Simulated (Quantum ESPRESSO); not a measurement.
# Infrared and Raman lines of BP

BP, hexagonal, space group P6₃mc (No. 186); a = 3.156 Å and c = 5.237 Å. The modes were computed with LDA in Quantum ESPRESSO (a plane-wave cutoff of 1034 eV and 12 × 12 × 6 k-points), at the computed lattice constants. Each line is drawn with a width of 8 cm⁻¹, chosen for the plot; the lines are those of transverse modes, and the longitudinal ones of polar modes lie higher.

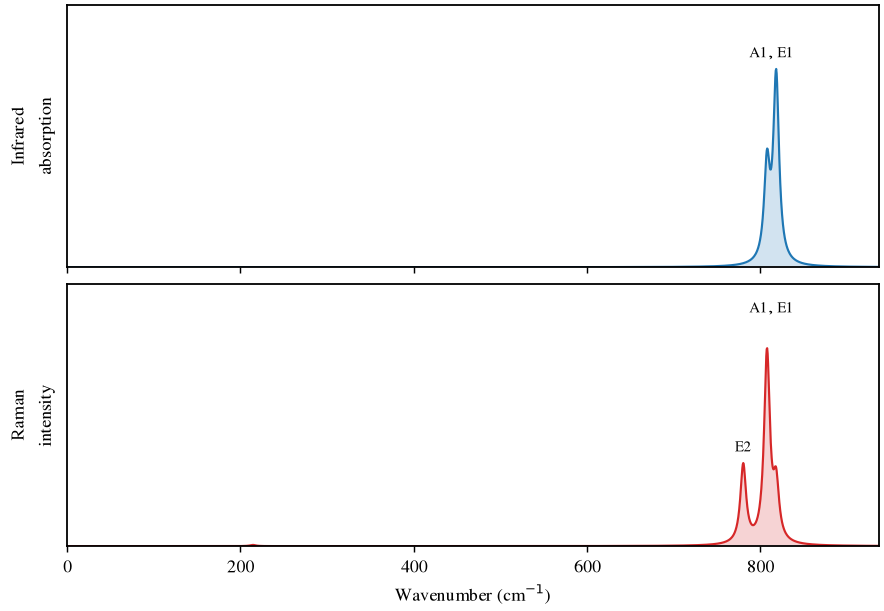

**At which wavenumber is the strongest infrared line?** 818.1 cm⁻¹.

**How many lines does the infrared spectrum show, counting those above 3 % of the strongest?** Two, although there are 9 optical modes at the zone centre.

**Is there a mode that shows in both spectra, and what does that say about the crystal?** Yes, at 808 and 818 cm⁻¹, so the crystal has no centre of inversion.

| frequency (cm⁻¹) | modes | infrared (strongest = 100) | Raman (strongest = 100) |
| --- | --- | --- | --- |
| 214.2 | 2 | 0 | 0.7 |
| 519.8 | 1 | 0 | 0 |
| 775.6 | 1 | 0 | 0 |
| 780.1 | 2 | 0 | 41 |
| 807.5 | 1 | 51 | 100 |
| 818.1 | 2 | 100 | 28 |

BP normally takes another structure (F4̄3m).

Wall times in the study that this comes from, which may hold more runs than are used here (LDA, BP, 4 atoms, k-mesh 12×12×6, cutoff 76 Ry), on shared hosts:

| program | run | hardware | wall time |
| --- | --- | --- | --- |
| Quantum ESPRESSO's pw.x | SCF | 8 MPI ranks of Intel Xeon at 2.70GHz | 17 s |
| Quantum ESPRESSO's ph.x | phonons by linear response | 8 MPI ranks of Intel Xeon at 2.70GHz | 8 min |
| Quantum ESPRESSO's dynmat.x | zone-centre modes, IR and Raman | 1 thread of Intel Xeon at 2.70GHz | 0.68 s |

Each time is that of one step. Some steps read the files of earlier runs, which need not all be listed here.

[This study's Quantum ESPRESSO runs used a patched development version (8.0dev).]
